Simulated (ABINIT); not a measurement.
# Beyond one shot: BAs (P6_3mc)

Aim: iterate the self-energy on BAs (P6_3mc) and follow the gap from cycle to cycle.

Method: LDA and many-body steps on it, plane waves, in ABINIT 10.8.3.

### 1. The structure

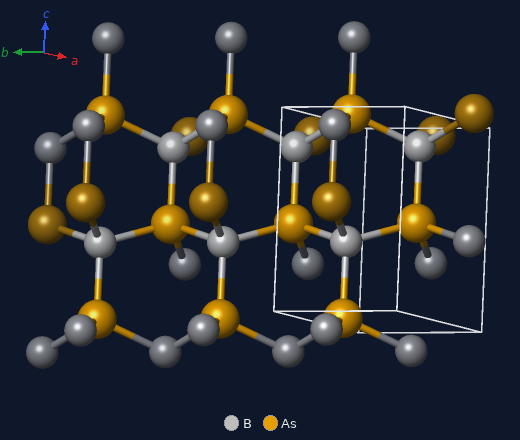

Start, viewed from a free direction; boron light grey, arsenic orange. 1×3×1 cells are drawn. Some periodic images of atoms are drawn too.

The cell and positions are those that the Materials Project relaxed with its own functionals (PBE, PBE+U or r2SCAN), kept fixed. This is not the form that BAs usually takes at ambient conditions.

### 2. Empty states on the mesh, 3×3×2 mesh, 102 bands

This step: ABINIT 10.8.3; DFT, LDA, plane waves, norm-conserving pseudopotentials.

The sums over transitions need many empty states on a uniform mesh; this step solves for them.

Input file run.abi:

```
acell 3*1.0 Angstrom
rprim 
  3.390934005812 -0.000000000003 0.000000000000
  -1.695467002904 2.936634991591 0.000000000000
  0.000000000000 0.000000000000 5.609546000000
ntypat 2
znucl 5 33
natom 4
typat 1 1 2 2
xred 
  0.333333333333 0.666666666667 0.374676000000
  0.666666666667 0.333333333333 0.874676000000
  0.333333333333 0.666666666667 0.000323000000
  0.666666666667 0.333333333333 0.500323000000
pp_dirpath "pseudos"
pseudos "B.upf, As.upf"
ecut 44
ngkpt 3 3 2
nshiftk 1
shiftk 0 0 0
kptopt 1
chksymbreak 0
iscf -2
irdden 1
istwfk *1
nband 102
nbdbuf 8
tolwfr 1e-09
nstep 60
prtvol 0
indata_prefix "in"
outdata_prefix "out"
tmpdata_prefix "tmp"
```

Launch:

```sh
$ OMP_NUM_THREADS=1 mpirun -n 4 abinit run.abi > log
```

Numbers of over 12 decimals in the logs are rounded to 6 here.

The program printed:

```text
.Version 10.8.3 of ABINIT. v10.8.2 released Aug 2026.

 Symmetries : space group P6_3 m c (#186); Bravais hP (primitive hexag.)
[... echo of the input left out ...]
== DATASET  1 ==================================================================
-   mpi_nproc: 4, omp_nthreads: 1 (-1 if OMP is not activated)

--- !DatasetInfo
iteration_state: {dtset: 1, }
dimensions: {natom: 4, nkpt: 6, mband: 102, nsppol: 1, nspinor: 1, nspden: 1, mpw: 5275, }
cutoff_energies: {ecut:  44.0, pawecutdg:  -1.0, }
[...]
2.05596    2.05596    2.07405    2.07477    2.13964    2.13964    2.18820    2.21858
   2.21858    2.22665    2.27540    2.28037    2.30060    2.30060    2.33511    2.33511
   2.37994    2.38125    2.38126    2.39280    2.39306    2.39313
 prteigrs : prtvol=0 or 1, do not print more k-points.

== END DATASET(S) ==============================================================
================================================================================

 -outvars: echo values of variables after computation  --------
            nband         102
             nkpt           6
          spgroup         186
 [... the other variables as echoed above ...]

 Calculation completed.
```

Wall time 35 s (4 MPI ranks of Arm Neoverse V1, shared host); peak memory 0.33 GiB; 2.3 min of CPU time.

This step gave:

- gap: 1.377 eV
- k of the valence top: 0, 0, 0
- k of the conduction bottom: 0.3333, 0.3333, 0
- least direct gap: 2.029 eV
- k points computed: 6
- lowest point of the top converged band, above the valence top: 54.8666 eV

On this mesh the gap is 1.377 eV.

The density comes from a self-consistent run that is not shown.

### 3. Screening, 3×3×2 mesh, 94 bands, screening to 130.6 eV

The RPA dielectric matrix is built and inverted for each q.

This step: RPA screening on LDA, plane waves, norm-conserving pseudopotentials.

Changes to run.abi since step 2:

```diff
@@ -22,10 +22,11 @@
 chksymbreak 0
-iscf -2
-irdden 1
 istwfk *1
-nband 102
-nbdbuf 8
-tolwfr 1e-09
-nstep 60
-prtvol 0
+occopt 1
+irdwfk 1
+optdriver 3
+nband 94
+ecuteps 4.8
+inclvkb 2
+awtr 1
+symchi 1
 indata_prefix "in"
```

The program printed:

```text
.Version 10.8.3 of ABINIT. v10.8.2 released Aug 2026.

 Symmetries : space group P6_3 m c (#186); Bravais hP (primitive hexag.)
[... echo of the input left out ...]
== DATASET  1 ==================================================================
-   mpi_nproc: 4, omp_nthreads: 1 (-1 if OMP is not activated)

--- !DatasetInfo
iteration_state: {dtset: 1, }
dimensions: {natom: 4, nkpt: 6, mband: 94, nsppol: 1, nspinor: 1, nspden: 1, mpw: 5275, }
cutoff_energies: {ecut:  44.0, pawecutdg:  -1.0, }
electrons: {nelect:   5.20000000E+01, charge:   0.00000000E+00, occopt:   1.00000000E+00, tsmear:   1.00000000E-02, }

 SCREENING: Calculation of the susceptibility and dielectric matrices

 Based on a program developped by R.W. Godby, V. Olevano, G. Onida, and L. Reining.
 Incorporated in ABINIT by V. Olevano, G.-M. Rignanese, and M. Torrent.
.Using double precision arithmetic ; gwpc =  8

[... cell and pseudopotentials left out ...]
--------------------------------------------------------------------------------

 ==== K-mesh for the wavefunctions ====
 Number of points in the irreducible wedge :     6
[... list of points left out ...]
 Together with 12 symmetry operations and time-reversal symmetry
 yields    18 points in the full Brillouin Zone.

 ==== Q-mesh for the screening function ====
 Number of points in the irreducible wedge :     6
[... list of points left out ...]
 Together with 12 symmetry operations and time-reversal symmetry
 yields    18 points in the full Brillouin Zone.

 setmesh: FFT mesh size selected  =    27x   27x   48
          total number of points  =        34992

 vcoul_init : cutoff-mode = AUXILIARY_FUNCTION
 q-points for optical limit:   1
     1)      0.000010    0.000020    0.000030

- screening: taking advantage of time-reversal symmetry
- Maximum band index for partially occupied states nbvw = 26
- Remaining bands to be divided among processors   nbcw = 68
- Number of bands treated by each node ~17

 Number of electrons calculated from density =   52.0000; Expected =   52.0000
 average of density, n =  0.137946
 r_s =    1.2006
 omega_plasma =   35.8270 [eV]

 calculating chi0 at frequencies [eV] :
  1    0.000000E+00    0.000000E+00
  2    0.000000E+00    3.582700E+01

--------------------------------------------------------------------------------
  q-point number  1        q = ( 0.000000, 0.000000, 0.000000) [r.l.u.]
--------------------------------------------------------------------------------
[... chi0 elements left out ...]
 For q-point:  0.000010 0.000020 0.000030
  dielectric constant =  14.0787
  dielectric constant without local fields =  15.6358

  Average fulfillment of the sum rule on Im[epsilon] for q-point    1 :     33.16  [%]
[... wings left out ...]
  q-point number  2        q = ( 0.333333, 0.000000, 0.000000) [r.l.u.]
--------------------------------------------------------------------------------
[... chi0 elements left out ...]
  Average fulfillment of the sum rule on Im[epsilon] for q-point    2 :     35.50  [%]

 [... 4 further q-points ...]
```

It took 23 s on 4 MPI ranks; peak memory 1 GiB.

This step gave:

```
ε∞ with local fields, on this mesh, along the program's q direction : 14.08
the same without local fields                                       : 15.64
plasma frequency                                                    : 35.83 eV
plane waves in the screening matrix                                 : 197
```

Local fields lower ε∞ by 10 %. On a Γ-centred mesh this coarse the value itself is usually too large, while a short band sum pulls it down.

### 4. G0W0

The self-energy is evaluated for the states that the input lists, and the levels follow from it, in one-shot runs by the linearised quasiparticle equation.

This step: G0W0 on LDA, plane waves, norm-conserving pseudopotentials.

Changes to run.abi since step 3:

```diff
@@ -25,8 +25,17 @@
 irdwfk 1
-optdriver 3
+optdriver 4
 nband 94
+gwcalctyp 0
+ecutsigx 44
+symsigma 1
+nkptgw 2
+kptgw 
+  0.0000000000 0.0000000000 0.0000000000
+  0.3333333333 0.3333333333 0.0000000000
+bdgw 
+  25 29
+  24 29
 ecuteps 4.8
-inclvkb 2
-awtr 1
-symchi 1
+irdscr 1
+ppmodel 1
 indata_prefix "in"
```

The program printed:

```text
.Version 10.8.3 of ABINIT. v10.8.2 released Aug 2026.

 Symmetries : space group P6_3 m c (#186); Bravais hP (primitive hexag.)
[... echo of the input left out ...]
== DATASET  1 ==================================================================
-   mpi_nproc: 4, omp_nthreads: 1 (-1 if OMP is not activated)

--- !DatasetInfo
iteration_state: {dtset: 1, }
dimensions: {natom: 4, nkpt: 6, mband: 94, nsppol: 1, nspinor: 1, nspden: 1, mpw: 5275, }
cutoff_energies: {ecut:  44.0, pawecutdg:  -1.0, }
electrons: {nelect:   5.20000000E+01, charge:   0.00000000E+00, occopt:   1.00000000E+00, tsmear:   1.00000000E-02, }

 SIGMA: Calculation of the GW corrections

 Based on a program developped by R.W. Godby, V. Olevano, G. Onida, and L. Reining.
 Incorporated in ABINIT by V. Olevano, G.-M. Rignanese, and M. Torrent.
.Using double precision arithmetic ; gwpc =  8

[... cell and pseudopotentials left out ...]
--------------------------------------------------------------------------------

 ==== K-mesh for the wavefunctions ====
 Number of points in the irreducible wedge :     6
[... list of points left out ...]
 Together with 12 symmetry operations and time-reversal symmetry
 yields    18 points in the full Brillouin Zone.

 ==== Q-mesh for screening function ====
 Number of points in the irreducible wedge :     6
[... list of points left out ...]
 Together with 12 symmetry operations and time-reversal symmetry
 yields    18 points in the full Brillouin Zone.

 vcoul_init : cutoff-mode = AUXILIARY_FUNCTION
 q-points for optical limit:   1
     1)      0.000010    0.000020    0.000030
 setmesh: FFT mesh size selected  =    36x   36x   64
          total number of points  =        82944

 Number of electrons calculated from density =   52.0000; Expected =   52.0000
 average of density, n =  0.137946
 r_s =    1.2006
 omega_plasma =   35.8270 [eV]

 === KS Band Gaps ===
  >>>> For spin  1
   Minimum direct gap =   2.0288 [eV], located at k-point      :   0.0000  0.0000  0.0000
   Fundamental gap    =   1.3774 [eV], Top of valence bands at :   0.0000  0.0000  0.0000
                                       Bottom of conduction at :   0.3333  0.3333  0.0000
 SIGMA fundamental parameters:
 PLASMON POLE MODEL  1
 number of plane-waves for SigmaX                 5275
 number of plane-waves for SigmaC and W            197
 number of plane-waves for wavefunctions          5275
 number of bands                                    94
 number of independent spin polarizations            1
 number of spinorial components                      1
 number of k-points in IBZ                           6
 number of q-points in IBZ                           6
 number of symmetry operations                      12
 number of k-points in BZ                           18
 number of q-points in BZ                           18
 number of frequencies for dSigma/dE                 9
 frequency step for dSigma/dE [eV]                0.25
 number of omega for Sigma on real axis              0
 max omega for Sigma on real axis  [eV]           0.00
 zcut for avoiding poles [eV]                     0.10

 EPSILON^-1 parameters (SCR file):
 dimension of the eps^-1 matrix on file            197
 dimension of the eps^-1 matrix used               197
 number of plane-waves for wavefunctions          5275
 number of bands                                    94
 number of q-points in IBZ                           6
 number of frequencies                               2
 number of real frequencies                          1
 number of imag frequencies                          1

 matrix elements of self-energy operator (all in [eV])

 Perturbative Calculation

--- !SelfEnergy_ee
iteration_state: {dtset: 1, }
kpoint     : [   0.000,    0.000,    0.000, ]
spin       : 1
KS_gap     :    2.029
QP_gap     :    2.707
Delta_QP_KS:    0.678
data: !SigmaeeData |
     Band     E0 <VxcDFT>   SigX SigC(E0)      Z dSigC/dE  Sig(E)    E-E0       E
       25   7.671 -14.446 -15.805   1.515   0.806  -0.240 -14.320   0.126   7.797
       26   7.671 -14.446 -15.805   1.515   0.806  -0.240 -14.320   0.126   7.797
       27   9.700 -13.516  -8.127  -4.391   0.806  -0.241 -12.712   0.804  10.504
       28  10.385 -12.997  -7.858  -3.986   0.811  -0.232 -12.061   0.936  11.321
       29  10.385 -12.997  -7.858  -3.986   0.811  -0.232 -12.061   0.936  11.321

--- !SelfEnergy_ee
iteration_state: {dtset: 1, }
kpoint     : [   0.333,    0.333,    0.000, ]
spin       : 1
KS_gap     :    5.814
QP_gap     :    6.510
Delta_QP_KS:    0.696
data: !SigmaeeData |
     Band     E0 <VxcDFT>   SigX SigC(E0)      Z dSigC/dE  Sig(E)    E-E0       E
       24   3.000 -12.834 -15.443   2.461   0.795  -0.259 -12.952  -0.118   2.882
       25   3.000 -12.834 -15.443   2.461   0.795  -0.259 -12.952  -0.118   2.882
       26   3.235 -12.875 -15.439   2.398   0.796  -0.256 -13.007  -0.132   3.103
       27   9.049 -10.480  -5.915  -3.881   0.824  -0.213  -9.916   0.564   9.613
       28  13.592 -13.579  -6.965  -5.310   0.785  -0.273 -12.555   1.024  14.616
       29  13.592 -13.579  -6.965  -5.310   0.785  -0.273 -12.555   1.024  14.616

== END DATASET(S) ==============================================================
================================================================================

 -outvars: echo values of variables after computation  --------
           etotal      0.0000000000E+00
            nband          94
             nkpt           6
          spgroup         186
 [... the other variables as echoed above ...]

 Calculation completed.
```

Elapsed: 7.5 s, on 4 MPI ranks; peak memory 0.73 GiB; 29 s of CPU time.

This step gave:

```
G0W0 gap on the points computed              : 1.816 eV
starting gap on the mesh                     : 1.377 eV
k of the valence top                         : 0, 0, 0
k of the conduction bottom                   : 0.3333, 0.3333, 0
Z at the valence top                         : 0.806
Z at the conduction bottom                   : 0.824
least direct G0W0 gap on the computed points : 2.707 eV
```

The gap on the mesh goes from 1.38 eV to 1.82 eV, a correction of +0.44 eV.

### 5. evGW0, cycle 1

This step: evGW0 on LDA, plane waves, norm-conserving pseudopotentials.

Changes to run.abi since step 4:

```diff
@@ -27,12 +27,20 @@
 nband 94
-gwcalctyp 0
+gwcalctyp 10
 ecutsigx 44
 symsigma 1
-nkptgw 2
+nkptgw 6
 kptgw 
   0.0000000000 0.0000000000 0.0000000000
+  0.3333333333 0.0000000000 0.0000000000
   0.3333333333 0.3333333333 0.0000000000
+  0.0000000000 0.0000000000 0.5000000000
+  0.3333333333 0.0000000000 0.5000000000
+  0.3333333333 0.3333333333 0.5000000000
 bdgw 
-  25 29
-  24 29
+  21 34
+  21 34
+  21 34
+  21 34
+  21 34
+  21 34
 ecuteps 4.8
```

The program printed:

```text
.Version 10.8.3 of ABINIT. v10.8.2 released Aug 2026.

 Symmetries : space group P6_3 m c (#186); Bravais hP (primitive hexag.)
[... echo of the input left out ...]
== DATASET  1 ==================================================================
-   mpi_nproc: 4, omp_nthreads: 1 (-1 if OMP is not activated)

--- !DatasetInfo
iteration_state: {dtset: 1, }
dimensions: {natom: 4, nkpt: 6, mband: 94, nsppol: 1, nspinor: 1, nspden: 1, mpw: 5275, }
cutoff_energies: {ecut:  44.0, pawecutdg:  -1.0, }
electrons: {nelect:   5.20000000E+01, charge:   0.00000000E+00, occopt:   1.00000000E+00, tsmear:   1.00000000E-02, }

 SIGMA: Calculation of the GW corrections

 Based on a program developped by R.W. Godby, V. Olevano, G. Onida, and L. Reining.
 Incorporated in ABINIT by V. Olevano, G.-M. Rignanese, and M. Torrent.
.Using double precision arithmetic ; gwpc =  8

[... cell and pseudopotentials left out ...]
--------------------------------------------------------------------------------

 ==== K-mesh for the wavefunctions ====
 Number of points in the irreducible wedge :     6
[... list of points left out ...]
 Together with 12 symmetry operations and time-reversal symmetry
 yields    18 points in the full Brillouin Zone.

 ==== Q-mesh for screening function ====
 Number of points in the irreducible wedge :     6
[... list of points left out ...]
 Together with 12 symmetry operations and time-reversal symmetry
 yields    18 points in the full Brillouin Zone.

 vcoul_init : cutoff-mode = AUXILIARY_FUNCTION
 q-points for optical limit:   1
     1)      0.000010    0.000020    0.000030
 setmesh: FFT mesh size selected  =    36x   36x   64
          total number of points  =        82944

 Number of electrons calculated from density =   52.0000; Expected =   52.0000
[...]
KS_gap     :    4.816
QP_gap     :    5.594
Delta_QP_KS:    0.778
data: !SigmaeeData |
     Band     E_DFT   <VxcDFT>   E(N-1)  <Hhartree>   SigX  SigC[E(N-1)]    Z     dSigC/dE  Sig[E(N)]  DeltaE  E(N)_pert E(N)_diago
[...]
--- !SelfEnergy_ee
iteration_state: {dtset: 1, }
kpoint     : [   0.333,    0.333,    0.500, ]
spin       : 1
KS_gap     :    5.409
QP_gap     :    6.146
Delta_QP_KS:    0.737
data: !SigmaeeData |
     Band     E_DFT   <VxcDFT>   E(N-1)  <Hhartree>   SigX  SigC[E(N-1)]    Z     dSigC/dE  Sig[E(N)]  DeltaE  E(N)_pert E(N)_diago
[...]
33    16.618   -14.077    16.618    30.695    -6.811    -5.810     0.776    -0.289   -12.947     1.129    17.747    18.073
       34    16.618   -14.077    16.618    30.695    -6.811    -5.810     0.776    -0.289   -12.947     1.129    17.747    18.073

 New Fermi energy :        3.226787E-01 Ha ,    8.780534E+00 eV

 === QP Band Gaps ===
  >>>> For spin  1
   Minimum direct gap =   2.8701 [eV], located at k-point      :   0.0000  0.0000  0.0000
   Fundamental gap    =   1.9057 [eV], Top of valence bands at :   0.0000  0.0000  0.0000
                                       Bottom of conduction at :   0.3333  0.3333  0.0000

 writing QP data on file : out_QPS

 Convergence of QP corrections
 >>>>> For spin  1 <<<<<
.  kptgw no:  1; Maximum DeltaE = (   0.000   0.000) for band index: 12
.  kptgw no:  2; Maximum DeltaE = (   0.126  -0.000) for band index: 12
.  kptgw no:  3; Maximum DeltaE = (  -0.116  -0.001) for band index: 10
.  kptgw no:  4; Maximum DeltaE = (  -0.132   0.001) for band index: 12
.  kptgw no:  5; Maximum DeltaE = (   0.050  -0.000) for band index: 11
.  kptgw no:  6; Maximum DeltaE = (   0.725   0.000) for band index: 13

== END DATASET(S) ==============================================================
================================================================================

 -outvars: echo values of variables after computation  --------
           etotal      0.0000000000E+00
            nband          94
             nkpt           6
          spgroup         186
 [... the other variables as echoed above ...]

 Calculation completed.
```

Elapsed: 45 s, on 4 MPI ranks; peak memory 1.1 GiB; 3 min of CPU time.

This step gave:

```yaml
quasiparticle_gap_on_the_mesh: 1.905 eV
gap_of_the_density_functional_on_the_mesh: 1.377 eV
k_of_the_valence_top: 0, 0, 0
k_of_the_conduction_bottom: 0.3333, 0.3333, 0
z_at_the_valence_top: 0.806
z_at_the_conduction_bottom: 0.824
least_direct_quasiparticle_gap_on_the_computed_points: 2.87 eV
```

Against G0W0 in ABINIT (3×3×2 mesh, 94 bands, screening to 130.6 eV, Godby-Needs plasmon pole), the gap moves by +0.089 eV. This first cycle still uses the starting levels; it takes the full correction, at all points of the mesh, and its linearised value is 1.816 eV.

### 6. evGW0, cycle 2

The corrected levels of the last cycle go back in.

Changes to run.abi since step 5:

```diff
@@ -48,2 +48,3 @@
 ppmodel 1
+irdqps 1
 indata_prefix "in"
```

The program printed:

```text
.Version 10.8.3 of ABINIT. v10.8.2 released Aug 2026.

 Symmetries : space group P6_3 m c (#186); Bravais hP (primitive hexag.)
[... echo of the input left out ...]
== DATASET  1 ==================================================================
-   mpi_nproc: 4, omp_nthreads: 1 (-1 if OMP is not activated)

--- !DatasetInfo
iteration_state: {dtset: 1, }
dimensions: {natom: 4, nkpt: 6, mband: 94, nsppol: 1, nspinor: 1, nspden: 1, mpw: 5275, }
cutoff_energies: {ecut:  44.0, pawecutdg:  -1.0, }
[...]
.  kptgw no:  4; Maximum DeltaE = (  -0.104  -0.000) for band index: 14
.  kptgw no:  5; Maximum DeltaE = (   0.014  -0.000) for band index: 12
.  kptgw no:  6; Maximum DeltaE = (  -0.048  -0.000) for band index: 13

== END DATASET(S) ==============================================================
================================================================================

 -outvars: echo values of variables after computation  --------
           etotal      0.0000000000E+00
            nband          94
             nkpt           6
          spgroup         186
 [... the other variables as echoed above ...]

 Calculation completed.
```

Elapsed: 46 s, on 4 MPI ranks; peak memory 1.1 GiB; 3 min of CPU time.

Numbers from this step:

```
quasiparticle gap on the mesh                         : 1.874 eV
gap of the density functional on the mesh             : 1.377 eV
k of the valence top                                  : 0, 0, 0
k of the conduction bottom                            : 0.3333, 0.3333, 0
least direct quasiparticle gap on the computed points : 2.793 eV
```

Against the cycle before, the gap moves by −0.031 eV.

(Continued in part 2 of 2.)

[Paths, hosts, dates, memory and timing lines, banners, echoed tables and standing remarks are left out of the program output.]

[Logs are printed without paths, hosts, clocks, repeated set-up lines and the standing remarks that a program may print on its own settings, such as how far it seeks lower states.]

[Runs of the session that timed out or met a known fault of the program may be left out.]

[Hosts, paths, dates, database ids (printed as entryN), source tags and the programs' standing remarks are cut or masked in the printed files.]

[G0W0 gaps are taken among the corrected bands and points alone; a level outside them can change the order at an edge.]

[Where the unnamed code stands beside ABINIT at settings called matched, ABINIT's density can come from a denser mesh and the files from another edition; pairs whose starting gaps differed by over 0.03 eV were left out, so agreement reads better than it is.]
